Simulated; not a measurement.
# CH₂Mg (triplet): PBE, r2SCAN, PBE0, B3LYP, CAM-B3LYP, wB97X-V, wB97M-V over vertical spin and charge gaps, 6-31G, part 2 of 3

Gaussian basis; 6-31G, all electrons in the functionals.

## (15) PBE0, charge 1, doublet

in.yaml

```yaml
crystal:
  periodic: [false, false, false]
  atoms:
    - {symbol: C, position_ang: [0.000000, 0.000000, 1.155397]}
    - {symbol: Mg, position_ang: [0.000000, 0.000000, -0.851568]}
    - {symbol: H, position_ang: [0.000000, 0.000000, 2.244181]}
    - {symbol: H, position_ang: [0.000000, 0.000000, -2.548010]}
basis:
  gaussian: {orbitals: 6-31G}
total_charge: 1
magnetization: {spin_polarized: true, initial_magnetization: 1}
hamiltonian: {xc: {name: PBE0}}
output: {forces: true, orbitals: {seedname: orbitals}}
```

Started as:

```sh
$ dft run in.yaml --threads 1 --pin off --events-out ev --progress --plain --max-ram 2393MiB
```

Standard output, cut to the lines that bear on the results:

```text
Functional definition: PBE0
  name "PBE0"
  cite "Adamo & Barone, J. Chem. Phys. 110, 6158 (1999) doi:10.1063/1.478522"
  cite "Perdew, Burke & Ernzerhof, Phys. Rev. Lett. 77, 3865 (1996) doi:10.1103/PhysRevLett.77.3865"
  parent pbe
[...]
323 factors; integrals over basis functions are off by at most 2.6e-4 eV
[...]
mean field -6495.64847430 eV, -238.7106785219 hartree, gradient 3.3e-5 eV, S^2 0.910825; 12 other end points of the search recorded, 0 dependent functions left out
[...]
WARN: the results are in doubt because the forces break the atoms' symmetry
[...]
Total energy: -6495.64850713 eV, -238.7106797282 hartree
Atom 0 at     0.000000     0.000000     1.155397 Å, force    -0.278759    -0.205928     1.684499 eV/Å
Atom 1 at     0.000000     0.000000    -0.851568 Å, force     0.009482     0.007004    -1.879454 eV/Å
Atom 2 at     0.000000     0.000000     2.244181 Å, force     0.212068     0.156661     0.364707 eV/Å
Atom 3 at     0.000000     0.000000    -2.548010 Å, force     0.057209     0.042262    -0.169752 eV/Å
Dipole moment:    -0.034331    -0.025361     0.660905 e Å
In doubt: the forces break the atoms' symmetry
```

Run time: 12 s. Hardware: 1 thread of Intel Xeon at 2.50GHz, shared host.

From the report: ⟨S²⟩ of the determinant 0.911 (pure doublet: 0.75). The program marks this result as in doubt; its last lines say why.

From charge 0, triplet: +211.4 kcal/mol.

The fields below are evaluated on a grid from the run's orbitals.

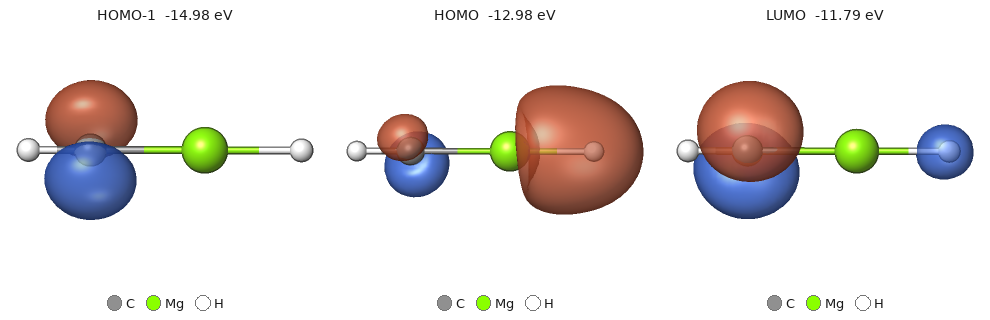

PBE0/6-31G orbitals (alpha spin) near the gap, drawn at the value that encloses 70 % of each; the two colours are the two signs.

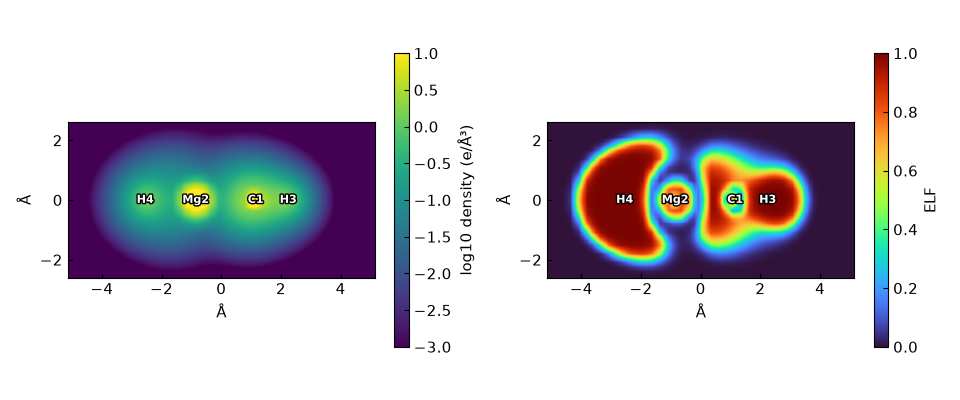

Density (left) and ELF (right) in a plane through or near 4 of the atoms.

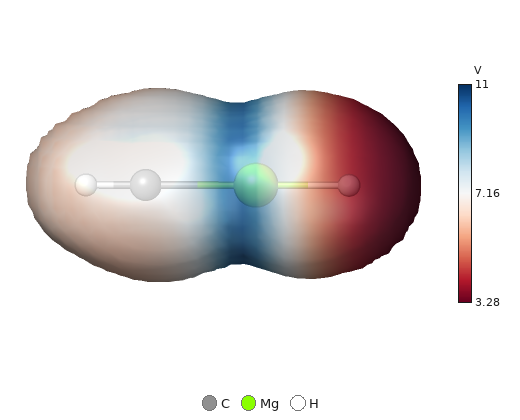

Electrostatic potential on the surface of density 0.002 e/bohr³; red is low, blue high. It runs from 3.28 to 11.04 V.

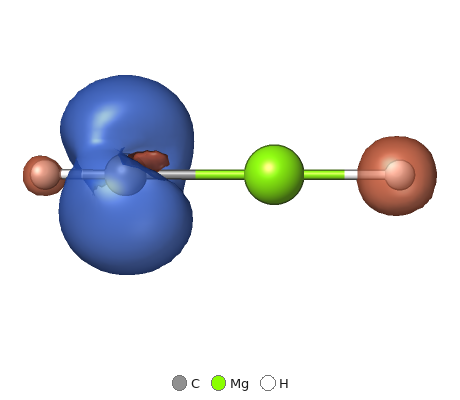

Spin density at ±0.04 e/Å³ (alpha excess blue, beta excess red).

## (16) PBE0, charge 1, quartet

in.yaml, as its differences from that of step 15:

```diff
@@ -10,3 +10,3 @@
 total_charge: 1
-magnetization: {spin_polarized: true, initial_magnetization: 1}
+magnetization: {spin_polarized: true, initial_magnetization: 3}
 hamiltonian: {xc: {name: PBE0}}
```

The command is unchanged.

Standard output:

```text
Functional definition: PBE0
  name "PBE0"
  cite "Adamo & Barone, J. Chem. Phys. 110, 6158 (1999) doi:10.1063/1.478522"
  cite "Perdew, Burke & Ernzerhof, Phys. Rev. Lett. 77, 3865 (1996) doi:10.1103/PhysRevLett.77.3865"
  parent pbe
  parameter a = 0.25
  parameter kappa = 0.804
  parameter beta = 0.06672455060314922
  exchange = (1 - a)*pbe_x(kappa = kappa, mu = beta*pi^2/3) + a*exact_x
  correlation = pbe_c(beta = beta)
323 factors; integrals over basis functions are off by at most 2.6e-4 eV
mean field evaluation 1: about -6487.0378 eV, gradient 3.2e1 eV
mean field evaluation 2: about -6454.5082 eV, gradient 5.5e1 eV
mean field evaluation 4: about -6494.5269 eV, gradient 1.5e0 eV
mean field evaluation 8: about -6494.6431 eV, gradient 8.7e-2 eV
mean field evaluation 16: about -6494.6448 eV, gradient 2.6e-5 eV
mean field -6494.64477829 eV, -238.6737933740 hartree, gradient 2.6e-5 eV, S^2 3.785390; 0 other end points of the search recorded, 0 dependent functions left out
the calculation of the forces begins
reference -6494.64481894 eV, -238.6737948676 hartree; 11, 8 occupied and 15, 18 virtual orbitals, 323 factors
Total energy: -6494.64481894 eV, -238.6737948676 hartree
Atom 0 at     0.000000     0.000000     1.155397 Å, force    -0.000000     0.000000    -0.014835 eV/Å
Atom 1 at     0.000000     0.000000    -0.851568 Å, force     0.000000    -0.000000     1.270575 eV/Å
Atom 2 at     0.000000     0.000000     2.244181 Å, force     0.000000    -0.000000     0.204213 eV/Å
Atom 3 at     0.000000     0.000000    -2.548010 Å, force    -0.000000     0.000000    -1.459954 eV/Å
Dipole moment:     0.000000     0.000000    -0.731639 e Å
```

Run time: 2.4 s. Hardware: 1 thread of Intel Xeon at 2.50GHz, shared host.

From the report: ⟨S²⟩ of the determinant 3.785 (pure quartet: 3.75).

From charge 0, triplet: +234.6 kcal/mol.

## (17) B3LYP, charge 0, triplet

in.yaml, as its differences from that of step 16:

```diff
@@ -9,5 +9,3 @@
   gaussian: {orbitals: 6-31G}
-total_charge: 1
-magnetization: {spin_polarized: true, initial_magnetization: 3}
-hamiltonian: {xc: {name: PBE0}}
-output: {forces: true, orbitals: {seedname: orbitals}}
+magnetization: {spin_polarized: true, initial_magnetization: 2}
+hamiltonian: {xc: {name: B3LYP}}
```

Launched as before.

Standard output, cut to the lines that bear on the results:

```text
Functional definition: B3LYP
  name "B3LYP"
  cite "Stephens, Devlin, Chabalowski & Frisch, J. Phys. Chem. 98, 11623 (1994) doi:10.1021/j100096a001"
  cite "Becke, Phys. Rev. A 38, 3098 (1988) doi:10.1103/PhysRevA.38.3098"
  cite "Lee, Yang & Parr, Phys. Rev. B 37, 785 (1988) doi:10.1103/PhysRevB.37.785"
  cite "Vosko, Wilk & Nusair, Can. J. Phys. 58, 1200 (1980) doi:10.1139/p80-159"
[...]
323 factors; integrals over basis functions are off by at most 2.6e-4 eV
[...]
mean field -6509.79934295 eV, -239.2307133531 hartree, gradient 1.3e-5 eV, S^2 2.007791; 0 other end points of the search recorded, 0 dependent functions left out
reference -6509.79956546 eV, -239.2307215301 hartree; 11, 9 occupied and 15, 17 virtual orbitals, 323 factors
Total energy: -6509.79956546 eV, -239.2307215301 hartree
```

Run time: 3.4 s. Hardware: 1 thread of Intel Xeon at 2.50GHz, shared host.

From the report: ⟨S²⟩ of the determinant 2.008 (pure triplet: 2.00).

## (18) B3LYP, charge 0, singlet

in.yaml, as its differences from that of step 17:

```diff
@@ -9,3 +9,3 @@
   gaussian: {orbitals: 6-31G}
-magnetization: {spin_polarized: true, initial_magnetization: 2}
+magnetization: {spin_polarized: true, initial_magnetization: 0}
 hamiltonian: {xc: {name: B3LYP}}
```

The command is unchanged.

Standard output, cut to the lines that bear on the results:

```text
Functional definition: B3LYP
  name "B3LYP"
  cite "Stephens, Devlin, Chabalowski & Frisch, J. Phys. Chem. 98, 11623 (1994) doi:10.1021/j100096a001"
  cite "Becke, Phys. Rev. A 38, 3098 (1988) doi:10.1103/PhysRevA.38.3098"
  cite "Lee, Yang & Parr, Phys. Rev. B 37, 785 (1988) doi:10.1103/PhysRevB.37.785"
  cite "Vosko, Wilk & Nusair, Can. J. Phys. 58, 1200 (1980) doi:10.1139/p80-159"
[...]
323 factors; integrals over basis functions are off by at most 2.6e-4 eV
[...]
mean field -6509.36043528 eV, -239.2145837935 hartree, gradient 7.1e-6 eV, S^2 1.000000; 4 other end points of the search recorded, 0 dependent functions left out
reference -6509.36065625 eV, -239.2145919139 hartree; 10, 10 occupied and 16, 16 virtual orbitals, 323 factors
Total energy: -6509.36065625 eV, -239.2145919139 hartree
```

Run time: 8 s. Hardware: 1 thread of Intel Xeon at 2.50GHz, shared host.

From the report: ⟨S²⟩ of the determinant 1.000 (pure singlet: 0.00). The determinant is far from a pure spin state, so its energy mixes those of several spin states (harmless only where they are near-degenerate, as at dissociation).

From charge 0, triplet: +10.1 kcal/mol.

## (19) B3LYP, charge 0, quintet

in.yaml, as its differences from that of step 18:

```diff
@@ -9,3 +9,3 @@
   gaussian: {orbitals: 6-31G}
-magnetization: {spin_polarized: true, initial_magnetization: 0}
+magnetization: {spin_polarized: true, initial_magnetization: 4}
 hamiltonian: {xc: {name: B3LYP}}
```

Same command.

Standard output, cut to the lines that bear on the results:

```text
Functional definition: B3LYP
  name "B3LYP"
  cite "Stephens, Devlin, Chabalowski & Frisch, J. Phys. Chem. 98, 11623 (1994) doi:10.1021/j100096a001"
  cite "Becke, Phys. Rev. A 38, 3098 (1988) doi:10.1103/PhysRevA.38.3098"
  cite "Lee, Yang & Parr, Phys. Rev. B 37, 785 (1988) doi:10.1103/PhysRevB.37.785"
  cite "Vosko, Wilk & Nusair, Can. J. Phys. 58, 1200 (1980) doi:10.1139/p80-159"
[...]
323 factors; integrals over basis functions are off by at most 2.6e-4 eV
[...]
mean field -6504.44479262 eV, -239.0339372576 hartree, gradient 6.6e-6 eV, S^2 6.004961; 1 other end points of the search recorded, 0 dependent functions left out
reference -6504.44500659 eV, -239.0339451209 hartree; 12, 8 occupied and 14, 18 virtual orbitals, 323 factors
Total energy: -6504.44500659 eV, -239.0339451209 hartree
```

Wall time 2.6 s (1 thread of Intel Xeon at 2.50GHz, shared host).

From the report: ⟨S²⟩ of the determinant 6.005 (pure quintet: 6.00).

From charge 0, triplet: +123.5 kcal/mol.

## (20) B3LYP, charge 1, doublet

in.yaml, as its differences from that of step 19:

```diff
@@ -9,3 +9,4 @@
   gaussian: {orbitals: 6-31G}
-magnetization: {spin_polarized: true, initial_magnetization: 4}
+total_charge: 1
+magnetization: {spin_polarized: true, initial_magnetization: 1}
 hamiltonian: {xc: {name: B3LYP}}
```

The command is unchanged.

Standard output, cut to the lines that bear on the results:

```text
Functional definition: B3LYP
  name "B3LYP"
  cite "Stephens, Devlin, Chabalowski & Frisch, J. Phys. Chem. 98, 11623 (1994) doi:10.1021/j100096a001"
  cite "Becke, Phys. Rev. A 38, 3098 (1988) doi:10.1103/PhysRevA.38.3098"
  cite "Lee, Yang & Parr, Phys. Rev. B 37, 785 (1988) doi:10.1103/PhysRevB.37.785"
  cite "Vosko, Wilk & Nusair, Can. J. Phys. 58, 1200 (1980) doi:10.1139/p80-159"
[...]
323 factors; integrals over basis functions are off by at most 2.6e-4 eV
[...]
mean field -6500.74809848 eV, -238.8980862540 hartree, gradient 1.3e-5 eV, S^2 0.914648; 13 other end points of the search recorded, 0 dependent functions left out
reference -6500.74831602 eV, -238.8980942484 hartree; 10, 9 occupied and 16, 17 virtual orbitals, 323 factors
Total energy: -6500.74831602 eV, -238.8980942484 hartree
```

Wall time 16 s (1 thread of Intel Xeon at 2.50GHz, shared host).

From the report: ⟨S²⟩ of the determinant 0.915 (pure doublet: 0.75).

From charge 0, triplet: +208.7 kcal/mol.

## (21) B3LYP, charge 1, quartet

in.yaml, as its differences from that of step 20:

```diff
@@ -10,3 +10,3 @@
 total_charge: 1
-magnetization: {spin_polarized: true, initial_magnetization: 1}
+magnetization: {spin_polarized: true, initial_magnetization: 3}
 hamiltonian: {xc: {name: B3LYP}}
```

Same command.

Standard output, cut to the lines that bear on the results:

```text
Functional definition: B3LYP
  name "B3LYP"
  cite "Stephens, Devlin, Chabalowski & Frisch, J. Phys. Chem. 98, 11623 (1994) doi:10.1021/j100096a001"
  cite "Becke, Phys. Rev. A 38, 3098 (1988) doi:10.1103/PhysRevA.38.3098"
  cite "Lee, Yang & Parr, Phys. Rev. B 37, 785 (1988) doi:10.1103/PhysRevB.37.785"
  cite "Vosko, Wilk & Nusair, Can. J. Phys. 58, 1200 (1980) doi:10.1139/p80-159"
[...]
323 factors; integrals over basis functions are off by at most 2.6e-4 eV
[...]
mean field -6499.57397118 eV, -238.8549378716 hartree, gradient 4.4e-5 eV, S^2 3.780006; 0 other end points of the search recorded, 0 dependent functions left out
reference -6499.57419171 eV, -238.8549459759 hartree; 11, 8 occupied and 15, 18 virtual orbitals, 323 factors
Total energy: -6499.57419171 eV, -238.8549459759 hartree
```

It took 2.4 s on 1 thread of Intel Xeon at 2.50GHz, shared host.

From the report: ⟨S²⟩ of the determinant 3.780 (pure quartet: 3.75).

From charge 0, triplet: +235.8 kcal/mol.

## (22) CAM-B3LYP, charge 0, triplet

in.yaml, as its differences from that of step 21:

```diff
@@ -9,4 +9,3 @@
   gaussian: {orbitals: 6-31G}
-total_charge: 1
-magnetization: {spin_polarized: true, initial_magnetization: 3}
-hamiltonian: {xc: {name: B3LYP}}
+magnetization: {spin_polarized: true, initial_magnetization: 2}
+hamiltonian: {xc: {name: CAM-B3LYP}}
```

The command is unchanged.

Standard output, cut to the lines that bear on the results:

```text
Functional definition: CAM-B3LYP
  name "CAM-B3LYP"
  cite "Yanai, Tew & Handy, Chem. Phys. Lett. 393, 51 (2004) doi:10.1016/j.cplett.2004.06.011"
  cite "Iikura, Tsuneda, Yanai & Hirao, J. Chem. Phys. 115, 3540 (2001) doi:10.1063/1.1383587"
  cite "Becke, Phys. Rev. A 38, 3098 (1988) doi:10.1103/PhysRevA.38.3098"
  cite "Lee, Yang & Parr, Phys. Rev. B 37, 785 (1988) doi:10.1103/PhysRevB.37.785"
[...]
323 factors; integrals over basis functions are off by at most 2.6e-4 eV
147 factors; integrals over basis functions are off by at most 3.8e-5 eV
[...]
mean field -6508.44571979 eV, -239.1809686192 hartree, gradient 4.9e-5 eV, S^2 2.007788; 0 other end points of the search recorded, 0 dependent functions left out
reference -6508.44582713 eV, -239.1809725640 hartree; 11, 9 occupied and 15, 17 virtual orbitals, 323 factors
Total energy: -6508.44582713 eV, -239.1809725640 hartree
```

Wall time 4.9 s (1 thread of Intel Xeon at 2.50GHz, shared host).

From the report: ⟨S²⟩ of the determinant 2.008 (pure triplet: 2.00).

## (23) CAM-B3LYP, charge 1, quartet

in.yaml, as its differences from that of step 22:

```diff
@@ -9,3 +9,4 @@
   gaussian: {orbitals: 6-31G}
-magnetization: {spin_polarized: true, initial_magnetization: 2}
+total_charge: 1
+magnetization: {spin_polarized: true, initial_magnetization: 3}
 hamiltonian: {xc: {name: CAM-B3LYP}}
```

Same command.

Standard output, cut to the lines that bear on the results:

```text
Functional definition: CAM-B3LYP
  name "CAM-B3LYP"
  cite "Yanai, Tew & Handy, Chem. Phys. Lett. 393, 51 (2004) doi:10.1016/j.cplett.2004.06.011"
  cite "Iikura, Tsuneda, Yanai & Hirao, J. Chem. Phys. 115, 3540 (2001) doi:10.1063/1.1383587"
  cite "Becke, Phys. Rev. A 38, 3098 (1988) doi:10.1103/PhysRevA.38.3098"
  cite "Lee, Yang & Parr, Phys. Rev. B 37, 785 (1988) doi:10.1103/PhysRevB.37.785"
[...]
323 factors; integrals over basis functions are off by at most 2.6e-4 eV
147 factors; integrals over basis functions are off by at most 3.8e-5 eV
[...]
mean field -6498.05831061 eV, -238.7992383728 hartree, gradient 3.6e-6 eV, S^2 3.792200; 0 other end points of the search recorded, 0 dependent functions left out
reference -6498.05841665 eV, -238.7992422697 hartree; 11, 8 occupied and 15, 18 virtual orbitals, 323 factors
Total energy: -6498.05841665 eV, -238.7992422697 hartree
```

Wall time 2.8 s (1 thread of Intel Xeon at 2.50GHz, shared host).

From the report: ⟨S²⟩ of the determinant 3.792 (pure quartet: 3.75).

From charge 0, triplet: +239.5 kcal/mol.

## (24) wB97X-V, charge 0, triplet

in.yaml, as its differences from that of step 23:

```diff
@@ -9,4 +9,3 @@
   gaussian: {orbitals: 6-31G}
-total_charge: 1
-magnetization: {spin_polarized: true, initial_magnetization: 3}
-hamiltonian: {xc: {name: CAM-B3LYP}}
+magnetization: {spin_polarized: true, initial_magnetization: 2}
+hamiltonian: {xc: {name: wB97X-V}}
```

The command is unchanged.

Standard output, cut to the lines that bear on the results:

```text
Functional definition: wB97X-V
  name "wB97X-V"
  cite "Mardirossian & Head-Gordon, Phys. Chem. Chem. Phys. 16, 9904 (2014) doi:10.1039/C3CP54374A"
  cite "Becke, J. Chem. Phys. 107, 8554 (1997) doi:10.1063/1.475007"
  cite "Vydrov & Van Voorhis, J. Chem. Phys. 133, 244103 (2010) doi:10.1063/1.3521275"
[...]
      + integral(e_c_pw_opposite_spin*poly(b97_u_opposite, cos0, cos1)) + vv10(b, c)
323 factors; integrals over basis functions are off by at most 2.6e-4 eV
129 factors; integrals over basis functions are off by at most 3.5e-5 eV
[...]
mean field -6507.72149514 eV, -239.1543538545 hartree, gradient 3.4e-5 eV, S^2 2.007229; 0 other end points of the search recorded, 0 dependent functions left out
reference -6507.72149489 eV, -239.1543538450 hartree; 11, 9 occupied and 15, 17 virtual orbitals, 323 factors
Total energy: -6507.72149489 eV, -239.1543538450 hartree
```

Run time: 11 s. Hardware: 1 thread of Intel Xeon at 2.50GHz, shared host.

From the report: ⟨S²⟩ of the determinant 2.007 (pure triplet: 2.00).

## (25) wB97X-V, charge 0, singlet

in.yaml, as its differences from that of step 24:

```diff
@@ -9,3 +9,3 @@
   gaussian: {orbitals: 6-31G}
-magnetization: {spin_polarized: true, initial_magnetization: 2}
+magnetization: {spin_polarized: true, initial_magnetization: 0}
 hamiltonian: {xc: {name: wB97X-V}}
```

The command is unchanged.

Standard output, cut to the lines that bear on the results:

```text
Functional definition: wB97X-V
  name "wB97X-V"
  cite "Mardirossian & Head-Gordon, Phys. Chem. Chem. Phys. 16, 9904 (2014) doi:10.1039/C3CP54374A"
  cite "Becke, J. Chem. Phys. 107, 8554 (1997) doi:10.1063/1.475007"
  cite "Vydrov & Van Voorhis, J. Chem. Phys. 133, 244103 (2010) doi:10.1063/1.3521275"
[...]
      + integral(e_c_pw_opposite_spin*poly(b97_u_opposite, cos0, cos1)) + vv10(b, c)
323 factors; integrals over basis functions are off by at most 2.6e-4 eV
129 factors; integrals over basis functions are off by at most 3.5e-5 eV
[...]
mean field -6507.25642564 eV, -239.1372628653 hartree, gradient 4.2e-5 eV, S^2 1.000000; 3 other end points of the search recorded, 0 dependent functions left out
reference -6507.25642456 eV, -239.1372628257 hartree; 10, 10 occupied and 16, 16 virtual orbitals, 323 factors
Total energy: -6507.25642456 eV, -239.1372628257 hartree
```

It took 19 s on 1 thread of Intel Xeon at 2.50GHz, shared host.

From the report: ⟨S²⟩ of the determinant 1.000 (pure singlet: 0.00). The determinant is far from a pure spin state, so its energy mixes those of several spin states (harmless only where they are near-degenerate, as at dissociation).

From charge 0, triplet: +10.7 kcal/mol.

## (26) wB97M-V, charge 0, triplet

in.yaml, as its differences from that of step 25:

```diff
@@ -9,3 +9,4 @@
   gaussian: {orbitals: 6-31G}
-magnetization: {spin_polarized: true, initial_magnetization: 0}
-hamiltonian: {xc: {name: wB97X-V}}
+magnetization: {spin_polarized: true, initial_magnetization: 2}
+hamiltonian: {xc: {name: wB97M-V}}
+output: {forces: true, orbitals: {seedname: orbitals}}
```

Same command.

Standard output:

```text
Functional definition: wB97M-V
  name "wB97M-V"
  cite "Mardirossian & Head-Gordon, J. Chem. Phys. 144, 214110 (2016) doi:10.1063/1.4952647"
  cite "Becke, J. Chem. Phys. 107, 8554 (1997) doi:10.1063/1.475007"
  cite "Vydrov & Van Voorhis, J. Chem. Phys. 133, 244103 (2010) doi:10.1063/1.3521275"
  # Of w^i u^j: cxij and so on, Table III.
  parameter omega = 0.3/bohr
  parameter cx = 0.15
  parameter cx01 = 1.007
  parameter cx10 = 0.259
  parameter css00 = 0.443
  parameter css04 = -1.437
  parameter css10 = -4.535
  parameter css20 = -3.390
  parameter css43 = 4.278
  parameter cos00 = 1.000
  parameter cos10 = 1.358
  parameter cos20 = 2.924
  parameter cos21 = -8.812
  parameter cos60 = -1.390
  parameter cos61 = 9.142
  parameter b = 6.0
  parameter c = 0.01
  gx(w, u) = 1 - cx + cx01*u + cx10*w
  gss(w, u) = css00 + css04*u^4 + css10*w + css20*w^2 + css43*w^4*u^3
  gos(w, u) = cos00 + cos10*w + (cos20 + cos21*u)*w^2 + (cos60 + cos61*u)*w^6
  exchange = spin_sum(e_x_unif_sr(omega)*gx(b97_w, b97_u_x)) + cx*exact_x_sr(omega) + exact_x_lr(omega)
  correlation = spin_sum(e_c_pw_mod_same_spin*gss(b97_w, b97_u_same))
      + integral(e_c_pw_mod_opposite_spin*gos(b97_w_opposite, b97_u_opposite)) + vv10(b, c)
323 factors; integrals over basis functions are off by at most 2.6e-4 eV
129 factors; integrals over basis functions are off by at most 3.5e-5 eV
mean field evaluation 1: about -6506.9776 eV, gradient 1.2e1 eV
mean field evaluation 2: about -6507.7225 eV, gradient 7.5e0 eV
mean field evaluation 4: about -6508.0576 eV, gradient 7.4e-1 eV
mean field evaluation 8: about -6508.1112 eV, gradient 2.9e-2 eV
mean field evaluation 16: about -6508.1112 eV, gradient 3.0e-5 eV
mean field -6508.11122731 eV, -239.1686762475 hartree, gradient 3.0e-5 eV, S^2 2.006640; 0 other end points of the search recorded, 0 dependent functions left out
the calculation of the forces begins
reference -6508.11127745 eV, -239.1686780899 hartree; 11, 9 occupied and 15, 17 virtual orbitals, 323 factors
Total energy: -6508.11127745 eV, -239.1686780899 hartree
Atom 0 at     0.000000     0.000000     1.155397 Å, force     0.000000    -0.000000    -0.087965 eV/Å
Atom 1 at     0.000000     0.000000    -0.851568 Å, force    -0.000000    -0.000000     0.056545 eV/Å
Atom 2 at     0.000000     0.000000     2.244181 Å, force     0.000000     0.000000     0.082658 eV/Å
Atom 3 at     0.000000     0.000000    -2.548010 Å, force     0.000000     0.000000    -0.051238 eV/Å
Dipole moment:     0.000000     0.000000     0.120205 e Å
```

Wall time 12 s (1 thread of Intel Xeon at 2.50GHz, shared host).

From the report: ⟨S²⟩ of the determinant 2.007 (pure triplet: 2.00).

## (27) wB97M-V, charge 0, singlet

in.yaml, as its differences from that of step 26:

```diff
@@ -9,4 +9,4 @@
   gaussian: {orbitals: 6-31G}
-magnetization: {spin_polarized: true, initial_magnetization: 2}
+magnetization: {spin_polarized: true, initial_magnetization: 0}
 hamiltonian: {xc: {name: wB97M-V}}
-output: {forces: true, orbitals: {seedname: orbitals}}
+output: {orbitals: {seedname: orbitals}}
```

Launched as before.

Standard output, cut to the lines that bear on the results:

```text
Functional definition: wB97M-V
  name "wB97M-V"
  cite "Mardirossian & Head-Gordon, J. Chem. Phys. 144, 214110 (2016) doi:10.1063/1.4952647"
  cite "Becke, J. Chem. Phys. 107, 8554 (1997) doi:10.1063/1.475007"
  cite "Vydrov & Van Voorhis, J. Chem. Phys. 133, 244103 (2010) doi:10.1063/1.3521275"
  # Of w^i u^j: cxij and so on, Table III.
[...]
  gx(w, u) = 1 - cx + cx01*u + cx10*w
[...]
323 factors; integrals over basis functions are off by at most 2.6e-4 eV
129 factors; integrals over basis functions are off by at most 3.5e-5 eV
[...]
mean field -6507.47957931 eV, -239.1454636117 hartree, gradient 6.0e-5 eV, S^2 1.000000; 4 other end points of the search recorded, 0 dependent functions left out
reference -6507.47962856 eV, -239.1454654215 hartree; 10, 10 occupied and 16, 16 virtual orbitals, 323 factors
Total energy: -6507.47962856 eV, -239.1454654215 hartree
```

Wall time 21 s (1 thread of Intel Xeon at 2.50GHz, shared host).

From the report: ⟨S²⟩ of the determinant 1.000 (pure singlet: 0.00). The determinant is far from a pure spin state, so its energy mixes those of several spin states (harmless only where they are near-degenerate, as at dissociation).

From charge 0, triplet: +14.6 kcal/mol.

(Part 2 of 3 ends here.)
